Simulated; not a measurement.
# N_C-V_Si (Si site 1) axial in SiC (P6_3mc), charge 0

Aim: the structure, spin and electronic states of N_C-V_Si (Si site 1) axial in SiC (P6_3mc) with charge 0. The model is a cell of 96 host atoms with 1 site emptied and 1 N put on a site of the host.

Main program and level: unnamed code; plane-wave PAW DFT, PBE; relaxation and single points of a defect supercell.

### 1. The structure

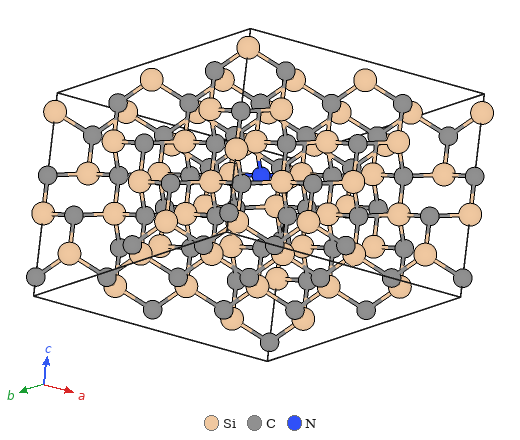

Start, viewed from a free direction; silicon light orange, carbon grey, nitrogen blue. Some periodic images of atoms are drawn too.

The cell holds 95 atoms: 47 Si, 47 C and 1 N. Cell: a = 10.718 Å, b = 10.718 Å, c = 10.129 Å, α = 90.0°, β = 90.0°, γ = 120.0°. It derives from SiC (space group P6_3mc). Nearest the centre at fractional (0.500, 0.500, 0.594): N87 at 0.95 Å, C45 at 2.38 Å, C67 at 2.38 Å, C91 at 2.38 Å, Si79 at 2.39 Å, Si78 at 2.39 Å, Si9 at 2.39 Å, Si50 at 3.24 Å.

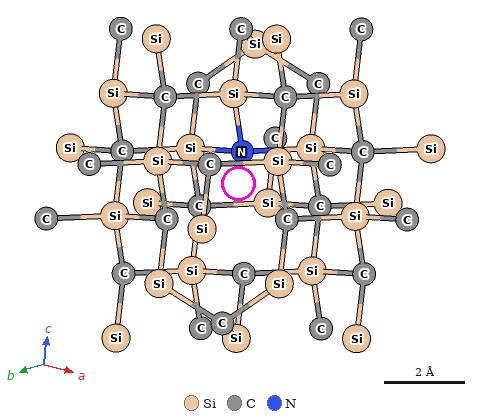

The atoms within 5 Å of the centre. A ring marks the centre wherever it is empty.

Screening for the image-charge correction: ε∞ = (7.02, 7.02, 7.32), ε0 = (10.34, 10.34, 11.03), from a response run on this crystal (DFPT, PBE) at that run's own cell.

The cell's shortest repeat is 10.1 Å.

Spin is on, and the cell's moment is fixed at 1 μB.

### 2. Relaxing the atoms, PBE

Each atom starts 0.05 Å or so off its site in a random direction: a symmetric start keeps its symmetry, and would miss off-centre moves and Jahn–Teller distortions. Forces are taken at the zone centre alone. The electron count is odd, so at least one spin is unpaired; this run locks the moment at 1 μB.

q0_M1.relax_smeared/input.yaml

```yaml
crystal:
  lattice:
    - [9.28237719, 5.35918297, 0.0]
    - [-9.28237719, 5.35918297, 0.0]
    - [0.0, 0.0, 10.12929976]
  atoms:
    - { symbol: Si, position: [0.0, 0.0, 0.49984705] }
    - { symbol: Si, position: [0.16666667, 0.33333333, 0.49984705] }
    - { symbol: Si, position: [0.33333333, 0.16666667, 0.49984705] }
    - { symbol: Si, position: [0.0, 0.33333333, 0.24990202] }
    - { symbol: Si, position: [0.16666667, 0.16666667, 0.24990202] }
    - { symbol: Si, position: [0.33333333, 0.0, 0.24990202] }
    - { symbol: Si, position: [0.0, 0.16666667, 0.74990194] }
    - { symbol: Si, position: [0.16666667, 0.0, 0.74990194] }
    - { symbol: Si, position: [0.33333333, 0.33333333, 0.74990194] }
    - { symbol: Si, position: [0.0, 0.0, 0.99984698] }
    - { symbol: Si, position: [0.16666667, 0.33333333, 0.99984698] }
    - { symbol: Si, position: [0.33333333, 0.16666667, 0.99984698] }
    - { symbol: C, position: [0.0, 0.0, 0.18730022] }
    - { symbol: C, position: [0.16666667, 0.33333333, 0.18730022] }
    - { symbol: C, position: [0.33333333, 0.16666667, 0.18730022] }
    - { symbol: C, position: [0.0, 0.0, 0.68730009] }
    - { symbol: C, position: [0.16666667, 0.33333333, 0.68730009] }
    - { symbol: C, position: [0.33333333, 0.16666667, 0.68730009] }
    - { symbol: C, position: [0.0, 0.33333333, 0.43794092] }
    - { symbol: C, position: [0.16666667, 0.16666667, 0.43794092] }
    - { symbol: C, position: [0.33333333, 0.0, 0.43794092] }
    - { symbol: C, position: [0.0, 0.16666667, 0.93794079] }
    - { symbol: C, position: [0.16666667, 0.0, 0.93794079] }
    - { symbol: C, position: [0.33333333, 0.33333333, 0.93794079] }
    - { symbol: Si, position: [0.0, 0.5, 0.49984705] }
    - { symbol: Si, position: [0.16666667, 0.83333333, 0.49984705] }
    - { symbol: Si, position: [0.33333333, 0.66666667, 0.49984705] }
    - { symbol: Si, position: [0.0, 0.83333333, 0.24990202] }
    - { symbol: Si, position: [0.16666667, 0.66666667, 0.24990202] }
    - { symbol: Si, position: [0.33333333, 0.5, 0.24990202] }
    - { symbol: Si, position: [0.0, 0.66666667, 0.74990194] }
    - { symbol: Si, position: [0.16666667, 0.5, 0.74990194] }
    - { symbol: Si, position: [0.33333333, 0.83333333, 0.74990194] }
    - { symbol: Si, position: [0.0, 0.5, 0.99984698] }
    - { symbol: Si, position: [0.16666667, 0.83333333, 0.99984698] }
    - { symbol: Si, position: [0.33333333, 0.66666667, 0.99984698] }
    - { symbol: C, position: [0.0, 0.5, 0.18730022] }
    - { symbol: C, position: [0.16666667, 0.83333333, 0.18730022] }
    - { symbol: C, position: [0.33333333, 0.66666667, 0.18730022] }
    - { symbol: C, position: [0.0, 0.5, 0.68730009] }
    - { symbol: C, position: [0.16666667, 0.83333333, 0.68730009] }
    - { symbol: C, position: [0.33333333, 0.66666667, 0.68730009] }
    - { symbol: C, position: [0.0, 0.83333333, 0.43794092] }
    - { symbol: C, position: [0.16666667, 0.66666667, 0.43794092] }
    - { symbol: C, position: [0.33333333, 0.5, 0.43794092] }
    - { symbol: C, position: [0.0, 0.66666667, 0.93794079] }
    - { symbol: C, position: [0.16666667, 0.5, 0.93794079] }
    - { symbol: C, position: [0.33333333, 0.83333333, 0.93794079] }
    - { symbol: Si, position: [0.5, 0.0, 0.49984705] }
    - { symbol: Si, position: [0.66666667, 0.33333333, 0.49984705] }
    - { symbol: Si, position: [0.83333333, 0.16666667, 0.49984705] }
    - { symbol: Si, position: [0.5, 0.33333333, 0.24990202] }
    - { symbol: Si, position: [0.66666667, 0.16666667, 0.24990202] }
    - { symbol: Si, position: [0.83333333, 0.0, 0.24990202] }
[... 6 lines left out ...]
    - { symbol: C, position: [0.5, 0.0, 0.18730022] }
    - { symbol: C, position: [0.66666667, 0.33333333, 0.18730022] }
    - { symbol: C, position: [0.83333333, 0.16666667, 0.18730022] }
    - { symbol: C, position: [0.5, 0.0, 0.68730009] }
    - { symbol: C, position: [0.66666667, 0.33333333, 0.68730009] }
    - { symbol: C, position: [0.83333333, 0.16666667, 0.68730009] }
[... 11 lines left out ...]
    - { symbol: Si, position: [0.5, 0.66666667, 0.74990194] }
    - { symbol: Si, position: [0.66666667, 0.5, 0.74990194] }
    - { symbol: Si, position: [0.83333333, 0.83333333, 0.74990194] }
    - { symbol: Si, position: [0.5, 0.5, 0.99984698] }
    - { symbol: Si, position: [0.66666667, 0.83333333, 0.99984698] }
    - { symbol: Si, position: [0.83333333, 0.66666667, 0.99984698] }
[... 3 lines left out ...]
    - { symbol: "N", position: [0.5, 0.5, 0.68730009] }
    - { symbol: C, position: [0.66666667, 0.83333333, 0.68730009] }
    - { symbol: C, position: [0.83333333, 0.66666667, 0.68730009] }
    - { symbol: C, position: [0.5, 0.83333333, 0.43794092] }
    - { symbol: C, position: [0.66666667, 0.66666667, 0.43794092] }
    - { symbol: C, position: [0.83333333, 0.5, 0.43794092] }
    - { symbol: C, position: [0.5, 0.66666667, 0.93794079] }
    - { symbol: C, position: [0.66666667, 0.5, 0.93794079] }
    - { symbol: C, position: [0.83333333, 0.83333333, 0.93794079] }
  host:
    repeats: [2, 2, 1]
    atoms:
      - { symbol: Si, position: [0.0, 0.0, 0.49984705] }
      - { symbol: Si, position: [0.33333333, 0.66666667, 0.49984705] }
      # ... 22 more atoms of the perfect host
basis:
  ecutwfc: 420
  xc_grid: 2
hamiltonian:
  xc: pbe
kpoints:
  mp_grid: { grid: [1, 1, 1] }
magnetization:
  spin_polarized: true
  initial_magnetization: 1
  spin_locking: { lock_magnetization: hard }
scf:
  occupations: { method: fermi_dirac, width: 0.01 }
  max_iter: 60
output:
  forces: true
  charged_corrections:
    epsilon: [7.02, 7.02, 7.32]
    static_epsilon: [10.34, 10.34, 11.03]
    defect_position: [0.5, 0.5, 0.593574]
relax:
  f_tol: 0.01
  max_steps: 80
  random_displacement: { amplitude: 0.05, seed: 1006 }
checkpoint:
  write: "../q0_M1.relax_smeared.run"
  compress: false
  write_wavefunctions: true
  write_every: 100000
```

On the command line:

```sh
$ dft run input.yaml --threads 4 --pin off --max-ram 9420MiB --backend cpu --events-out ev --progress --plain --runs-dir out
```

Numbers of over 12 decimals in the logs are rounded to 6 here.

Log:

```text
[... repeated set-up lines and file paths are left out, and long positions are rounded to six places ...]
Engine: dft, aarch64-unknown-linux-gnu
Pseudopotentials: kind: paw
Pseudopotential: Si, paw, valence charge 4, recommended cutoff 420 eV (normal), Si.paw
Pseudopotential: C, paw, valence charge 4, recommended cutoff 420 eV (normal), C.paw
Pseudopotential: N, paw, valence charge 5, recommended cutoff 420 eV (normal), N.paw
Functional definition: PBE
  parameter kappa = 0.804
  parameter beta = 0.066725
  exchange = pbe_x(kappa = kappa, mu = beta*pi^2/3)
  correlation = pbe_c(beta = beta)
Crystal: 95 atoms, lattice volume = 1007.783 Å³
Basis set: ecut = 420 eV, 19671 PW (Γ), exchange–correlation on 144×144×144 points (8 copies of the dense FFT grid, shifted against one another)
Bands: 286, of which v1, the nominal top of the filled ones, is band 191 counted from 1 (190 counted from 0)
Symmetry: 1 space group operations
k-points: 1
Non-local potential: Si, projectors of the file, l = 0: 2, l = 1: 2, l = 2: 2
Non-local potential: C, projectors of the file, l = 0: 2, l = 1: 2, l = 2: 1
Non-local potential: N, projectors of the file, l = 0: 2, l = 1: 2, l = 2: 1
PAW form: soft (Blöchl's): semilocal exchange-correlation on the pseudo side does not see the compensation charge
PAW one-centre angular grid: Si, 110 points (default); XC on 64 Gauss nodes
PAW one-centre angular grid: C, 110 points (default); XC on 64 Gauss nodes
PAW one-centre angular grid: N, 110 points (default); XC on 64 Gauss nodes
Initial density: superposition of atomic densities (chi_scale 0.1, normalization cell, long waves kept (reshape's long-wave potential 0.29 eV rms))
Starting moments: Σ|m| = 1 μB on 95 of 95 sites
Initial wavefunctions: pseudopotential atomic-orbital guess
Functional: x = pbe(κ = 0.804, μ = 0.219515), c = pbe(β = 0.066725)
SCF iter   1: F=—  HF=-42155.929092 eV  |F-HF|=—  |Δ(HF+E_count)|=         —  Δρ=7.63e-2 (↑7.63e-2 ↓7.59e-2)  dr2=3.07e2  dr2_m=1.69e-1  M=1.000 μB ∫|m|=1.017 μB  β_m=0.30  ethr=3.10e-3  ⟨swp⟩=6.0  Hψ=2352  notcnv=0  defer=174
preconditioner: auto → Resta (q_TF=auto, 2.320 Å⁻¹)  ε∞=4.3  [insulator: Δε(μ)=0.045 eV  Ē_g=12.610 eV  σ=0.010 eV  W_gap=0.81  n_scr=210 (ndim 8)  ℏωp=22.8 eV  f_vac=0.000  D(μ)=17.51/eV (n_scr^D=82)  ε∞_Penn≈4.3]
spin=Collinear: Resta preconditioning applied to the charge; magnetization (m = ρ↑ − ρ↓) channel mixes plain (no charge-response kernel on spin).
SCF iter   2: F=—  HF=-42095.894892 eV  |F-HF|=—  |Δ(HF+E_count)|=    6.00e1  Δρ=4.23e-2 (↑4.23e-2 ↓4.23e-2)  dr2=8.71e1  dr2_m=1.01e-1  M=1.000 μB ∫|m|=1.052 μB  β_m=0.44  ethr=3.10e-3  ⟨swp⟩=3.0  Hψ=1070  notcnv=0  defer=176
SCF iter   3: F=—  HF=-42076.078838 eV  |F-HF|=—  |Δ(HF+E_count)|=    1.98e1  Δρ=2.49e-2 (↑2.49e-2 ↓2.45e-2)  dr2=3.71e1  dr2_m=2.17e-2  M=1.000 μB ∫|m|=1.163 μB  β_m=0.38  ethr=3.10e-3  ⟨swp⟩=4.0  Hψ=1062  notcnv=0  defer=176
SCF iter   4: F=—  HF=-42072.167063 eV  |F-HF|=—  |Δ(HF+E_count)|=    3.91e0  Δρ=1.28e-2 (↑1.28e-2 ↓1.07e-2)  dr2=5.74e0  dr2_m=5.38e-2  M=1.000 μB ∫|m|=1.132 μB  β_m=0.69  ethr=3.10e-3  ⟨swp⟩=3.0  Hψ=806  notcnv=0  defer=176
SCF iter   5: F=—  HF=-42072.791210 eV  |F-HF|=—  |Δ(HF+E_count)|=   6.24e-1  Δρ=1.14e-2 (↑1.14e-2 ↓8.87e-3)  dr2=8.20e0  dr2_m=2.61e-2  M=1.000 μB ∫|m|=1.124 μB  β_m=0.60  ethr=1.51e-3  ⟨swp⟩=2.5  Hψ=962  notcnv=0  defer=176
SCF iter   6: F=—  HF=-42072.103504 eV  |F-HF|=—  |Δ(HF+E_count)|=   6.88e-1  Δρ=8.23e-3 (↑8.23e-3 ↓4.39e-3)  dr2=3.61e0  dr2_m=4.30e-2  M=1.000 μB ∫|m|=1.169 μB  β_m=0.68  ethr=1.51e-3  ⟨swp⟩=2.0  Hψ=405  notcnv=0  defer=176
SCF iter   7: F=—  HF=-42071.799894 eV  |F-HF|=—  |Δ(HF+E_count)|=   3.04e-1  Δρ=5.12e-3 (↑5.12e-3 ↓1.59e-3)  dr2=9.12e-1  dr2_m=3.43e-2  M=1.000 μB ∫|m|=1.242 μB  β_m=0.84  ethr=9.46e-4  ⟨swp⟩=2.0  Hψ=530  notcnv=0  defer=176
SCF iter   8: F=—  HF=-42071.770367 eV  |F-HF|=—  |Δ(HF+E_count)|=   2.95e-2  Δρ=2.97e-3 (↑2.97e-3 ↓9.90e-4)  dr2=1.57e-1  dr2_m=2.79e-2  M=1.000 μB ∫|m|=1.444 μB  β_m=0.92  ethr=2.39e-4  ⟨swp⟩=2.0  Hψ=547  notcnv=0  defer=176
SCF iter   9: F=—  HF=-42071.828950 eV  |F-HF|=—  |Δ(HF+E_count)|=   5.86e-2  Δρ=2.20e-3 (↑2.20e-3 ↓1.81e-3)  dr2=1.69e-1  dr2_m=1.90e-2  M=1.000 μB ∫|m|=1.721 μB  β_m=0.79  ethr=4.13e-5  ⟨swp⟩=2.5  Hψ=706  notcnv=0  defer=176
SCF iter  10: F=—  HF=-42071.862590 eV  |F-HF|=—  |Δ(HF+E_count)|=   3.36e-2  Δρ=1.61e-3 (↑1.61e-3 ↓1.22e-3)  dr2=2.79e-2  dr2_m=1.53e-2  M=1.000 μB ∫|m|=2.073 μB  β_m=0.90  ethr=4.13e-5  ⟨swp⟩=2.5  Hψ=709  notcnv=0  defer=176
SCF iter  11: F=—  HF=-42071.907592 eV  |F-HF|=—  |Δ(HF+E_count)|=   4.50e-2  Δρ=1.00e-3 (↑1.00e-3 ↓6.05e-4)  dr2=3.91e-2  dr2_m=2.05e-3  M=1.000 μB ∫|m|=2.395 μB  β_m=0.86  ethr=7.31e-6  ⟨swp⟩=3.5  Hψ=941  notcnv=0  defer=176
SCF iter  12: F=—  HF=-42071.907418 eV  |F-HF|=—  |Δ(HF+E_count)|=   1.74e-4  Δρ=5.73e-4 (↑5.73e-4 ↓5.51e-4)  dr2=1.67e-2  dr2_m=2.72e-4  M=1.000 μB ∫|m|=2.476 μB  β_m=0.71  ethr=7.31e-6  ⟨swp⟩=3.0  Hψ=942  notcnv=0  defer=176
SCF iter  13: F=—  HF=-42071.904764 eV  |F-HF|=—  |Δ(HF+E_count)|=   2.65e-3  Δρ=2.24e-4 (↑2.24e-4 ↓1.50e-4)  dr2=1.76e-3  dr2_m=1.62e-4  M=1.000 μB ∫|m|=2.497 μB  β_m=0.84  ethr=4.37e-6  ⟨swp⟩=2.0  Hψ=782  notcnv=0  defer=176
SCF iter  14: F=—  HF=-42071.905506 eV  |F-HF|=—  |Δ(HF+E_count)|=   7.42e-4  Δρ=1.59e-4 (↑1.59e-4 ↓1.11e-4)  dr2=2.81e-4  dr2_m=1.38e-4  M=1.000 μB ∫|m|=2.466 μB  β_m=0.86  ethr=4.62e-7  ⟨swp⟩=2.5  Hψ=755  notcnv=0  defer=176
SCF iter  15: F=—  HF=-42071.905750 eV  |F-HF|=—  |Δ(HF+E_count)|=   2.44e-4  Δρ=4.29e-5 (↑4.29e-5 ↓2.04e-5)  dr2=3.20e-5  dr2_m=5.87e-6  M=1.000 μB ∫|m|=2.492 μB  β_m=0.92  ethr=7.37e-8  ⟨swp⟩=3.0  Hψ=883  notcnv=0  defer=176
SCF iter  16: F=—  HF=-42071.905755 eV  |F-HF|=—  |Δ(HF+E_count)|=   4.75e-6  Δρ=1.57e-5 (↑1.49e-5 ↓1.57e-5)  dr2=8.79e-6  dr2_m=1.02e-6  M=1.000 μB ∫|m|=2.490 μB  β_m=0.80  ethr=8.40e-9  ⟨swp⟩=2.0  Hψ=775  notcnv=0  defer=176
SCF iter  17: F=—  HF=-42071.905754 eV  |F-HF|=—  |Δ(HF+E_count)|=   6.61e-7  Δρ=8.44e-6 (↑8.44e-6 ↓8.29e-6)  dr2=1.02e-6  dr2_m=5.09e-7  M=1.000 μB ∫|m|=2.488 μB  β_m=0.88  ethr=6.56e-10  ⟨swp⟩=2.0  Hψ=1736  notcnv=0
SCF iter  18: F=-42071.905755 eV  HF=-42071.905755 eV  |F-HF|=2.10e-8  |Δ(HF+E_count)|=   8.51e-7  Δρ=1.50e-6 (↑1.50e-6 ↓1.32e-6)  dr2=4.70e-8  dr2_m=1.02e-8  M=1.000 μB ∫|m|=2.490 μB  ethr=2.68e-10  ⟨swp⟩=4.0  Hψ=1316  notcnv=0
SCF 1 converged in 18 iterations: F = -42071.905755 eV  dr2 = 4.70e-8
  greatest PAW one-centre occupation: 0.793 electrons in one spin orbital (limit 2), on the N atom at site 86 (counted from 0), in its partial waves of l = 0
relax step   1: F+E_penalty+E_count = -42071.90575523 eV  Δ(F+E_penalty+E_count) = +0.000e0 eV  max|allowed force component| = 2.553e0 eV/Å  Δτ_max = 0.0000 Å  (18 SCF iters, dr2 threshold 2.50e-6 eV, accepted)
[... the SCF cycles and remarks between the steps are left out from here to the last step ...]
relax step   2: F+E_penalty+E_count = -42074.60005186 eV  Δ(F+E_penalty+E_count) = -2.694e0 eV  max|allowed force component| = 1.307e0 eV/Å  Δτ_max = 0.1690 Å  (7 SCF iters, dr2 threshold 1.00e-4 eV, accepted)
relax step   3: F+E_penalty+E_count = -42075.50086211 eV  Δ(F+E_penalty+E_count) = -9.008e-1 eV  max|allowed force component| = 5.430e-1 eV/Å  Δτ_max = 0.0855 Å  (8 SCF iters, dr2 threshold 1.00e-4 eV, accepted)
relax step   4: F+E_penalty+E_count = -42075.51647397 eV  Δ(F+E_penalty+E_count) = -1.561e-2 eV  max|allowed force component| = 2.301e-1 eV/Å  Δτ_max = 0.0309 Å  (5 SCF iters, dr2 threshold 5.09e-5 eV, accepted)
relax step   5: F+E_penalty+E_count = -42075.52217915 eV  Δ(F+E_penalty+E_count) = -5.705e-3 eV  max|allowed force component| = 7.006e-3 eV/Å  Δτ_max = 0.0154 Å  (5 SCF iters, dr2 threshold 9.14e-6 eV, accepted)
iter 1 solved again at ethr=7.60e-10 eV; its pass at ethr=3.10e-3 eV (dr2=2.90e-6 eV) is discarded
SCF iter   1: F=—  HF=-42075.522181 eV  |F-HF|=—  |Δ(HF+E_count)|=         —  Δρ=6.92e-6 (↑6.80e-6 ↓6.92e-6)  dr2=2.90e-6  dr2_m=5.55e-8  M=1.000 μB ∫|m|=2.513 μB  β_m=0.30  ethr=7.60e-10  ⟨swp⟩=1.0  Hψ=1588  notcnv=0  defer=176
SCF iter   2: F=—  HF=-42075.522181 eV  |F-HF|=—  |Δ(HF+E_count)|=   2.76e-7  Δρ=3.67e-6 (↑3.46e-6 ↓3.67e-6)  dr2=4.45e-7  dr2_m=3.84e-8  M=1.000 μB ∫|m|=2.513 μB  β_m=0.39  ethr=7.60e-10  ⟨swp⟩=2.0  Hψ=688  notcnv=0  defer=176
SCF iter   3: F=—  HF=-42075.522181 eV  |F-HF|=—  |Δ(HF+E_count)|=   9.03e-8  Δρ=2.38e-6 (↑1.96e-6 ↓2.38e-6)  dr2=1.16e-7  dr2_m=1.93e-8  M=1.000 μB ∫|m|=2.513 μB  β_m=0.69  ethr=2.62e-11  ⟨swp⟩=4.0  Hψ=1351  notcnv=0
SCF iter   4: F=-42075.522181 eV  HF=-42075.522181 eV  |F-HF|=2.60e-9  |Δ(HF+E_count)|=   1.06e-7  Δρ=5.50e-7 (↑3.34e-7 ↓5.50e-7)  dr2=7.56e-9  dr2_m=9.93e-10  M=1.000 μB ∫|m|=2.513 μB  ethr=2.62e-11  ⟨swp⟩=4.0  Hψ=1348  notcnv=0
SCF 6 converged in 4 iterations: F = -42075.522181 eV  dr2 = 7.56e-9
relax step   6: F+E_penalty+E_count = -42075.52218106 eV  Δ(F+E_penalty+E_count) = -1.917e-6 eV  max|allowed force component| = 7.074e-3 eV/Å  Δτ_max = 0.0000 Å  (4 SCF iters, accepted)
NSCF: frozen V_eff on 1 k-points
the band table was solved once a step of the walk had ended and its energy, with any forces and stress, was formed, with the checks that follow a solve (2757 applications of the Hamiltonian). They found nothing against the state; [...]
SCF converged after 4 iterations
Magnetization: 1.0000 μB (191.0000 up, 190.0000 down)
Absolute magnetization: 2.5186 μB (∫|ρ↑−ρ↓|, with the PAW one-centre terms)
Spin contamination: 0.5836 ħ² per cell (⟨S²⟩ above its minimum at these occupations)
Per-site moments (μB) at R_I (Å): [(0.000202773, 0.780181), (0.00052021, 0.763474), (0.000195118, 0.759379), [... 92 left out ...]
Free energy (F): -42075.522181 eV
Harris-Foulkes:  -42075.522181 eV  (|F-HF|=2.60e-9)
Internal energy: -42075.522181 eV  (E = F + TS)
E sigma→0 (E₀):  -42075.522181 eV
Fermi energy:    9.635575 (↑ 9.677037, ↓ 9.552176) eV
--- Per-component energies (eV) ---
  E_band       = 1223.626401
  E_kinetic    = 6469.555961
  E_local      = -5429.115206  (includes V_loc(G=0)·N_el)
  E_nonlocal   = 2473.795559
  E_hartree    = 1677.004718
  E_xc         = -5002.771410
  E_vxc        = -5195.682204  (∫ρ·V_xc dr)
  E_paw        = -28892.470075  (= ΣΔE_a)
  E_vpaw       = -448.938446  (= ΣTr[D̂ρ^β])
  E_aug_tail   = 0.000671  (compensation charges beyond the density's cutoff)
  E_ewald      = -13371.522400
  E_smearing   = -0.000000  (= −TS)
  E_closure    = 0.000000  (closes the sum)
  Σ components = -42075.522181   (vs F -42075.522181, Δ=0.00e0)
--- Forces (eV/Å), atoms counted from 1 ---
  atom   1  Si     0.00057995    -0.00107996     0.00187924
  atom   2  Si    -0.00031144     0.00140370    -0.00050055
  [... 6 atoms left out ...]
  atom   9  Si    -0.00229484    -0.00100624     0.00374520
  [... 17 atoms left out ...]
  atom  27  Si     0.00022639    -0.00242480     0.00279891
  [... 14 atoms left out ...]
  atom  42  C      0.00025478    -0.00360968    -0.00059616
  [... 2 atoms left out ...]
  atom  45  C     -0.00297643    -0.00074413    -0.00189284
  [... 4 atoms left out ...]
  atom  50  Si    -0.00031397    -0.00312415    -0.00098048
  [... 16 atoms left out ...]
  atom  67  C      0.00261133    -0.00202769    -0.00002454
  [... 10 atoms left out ...]
  atom  78  Si    -0.00150344    -0.00210858     0.00227461
  atom  79  Si     0.00041946    -0.00127571     0.00253594
  [... 7 atoms left out ...]
  atom  87  N      0.00077872     0.00276919     0.00571281
  [... 3 atoms left out ...]
  atom  91  C      0.00117248     0.00428357    -0.00090073
  [... 4 atoms left out ...]
  max |Σ_I F_I| component: 4.66e-5 eV/Å
--- Band table (eV) ---
  k-point 0 ↑: bands = ["-6.7076", "-6.0204", "-5.0242", "-4.9367", [... 278 left out ...] "17.0725", "17.1782", "17.1814", "17.2170"]
  k-point 0 ↓: bands = ["-6.6966", "-6.0105", "-5.0186", "-4.9261", [... 278 left out ...] "17.0811", "17.1822", "17.1829", "17.2201"]
--- Relaxed structure (6 steps of the walk, 6 accepted, 0 SCFs on fresh bases) ---
  F+E_penalty+E_count = -42075.52218106 eV   max|allowed force component| = 7.074e-3 eV/Å
  atoms:
    - { symbol: Si, position: [-0.000673, -0.000806, 0.499968] }
    - { symbol: Si, position: [0.167944, 0.331821, 0.500987] }
    [... 6 atoms left out ...]
    - { symbol: Si, position: [0.337944, 0.337478, 0.751121] }
    [... 17 atoms left out ...]
    - { symbol: Si, position: [0.336184, 0.668282, 0.500979] }
    [... 14 atoms left out ...]
    - { symbol: C, position: [0.335630, 0.665259, 0.687540] }
    [... 2 atoms left out ...]
    - { symbol: C, position: [0.316448, 0.500045, 0.430420] }
    [... 4 atoms left out ...]
    - { symbol: Si, position: [0.667695, 0.335562, 0.500918] }
    [... 16 atoms left out ...]
    - { symbol: C, position: [0.499223, 0.314930, 0.430413] }
    [... 10 atoms left out ...]
    - { symbol: Si, position: [0.500518, 0.662632, 0.751136] }
    - { symbol: Si, position: [0.662744, 0.500054, 0.751388] }
    [... 7 atoms left out ...]
    - { symbol: N, position: [0.500410, 0.500048, 0.709983] }
    [... 3 atoms left out ...]
    - { symbol: C, position: [0.684328, 0.685170, 0.430417] }
    [... 4 atoms left out ...]
```

It took 96 s on 4 threads of Arm Neoverse V1, shared host; peak memory 1.9 GiB; 6.3 min of CPU time.

[end of part 1 of 3]

[Logs are printed without paths, hosts, clocks, repeated set-up lines and the standing remarks that a program may print on its own settings, such as how far it seeks lower states.]

[Hosts, paths, dates, database ids (printed as entryN), source tags and the programs' standing remarks are cut or masked in the printed files.]

[A defect's name tells the site on which it was built; relaxed atoms can leave that site.]

[For some hosts the program warned that the k-mesh of the response run may be too coarse for force constants and the static dielectric constant; such warnings are not shown here.]
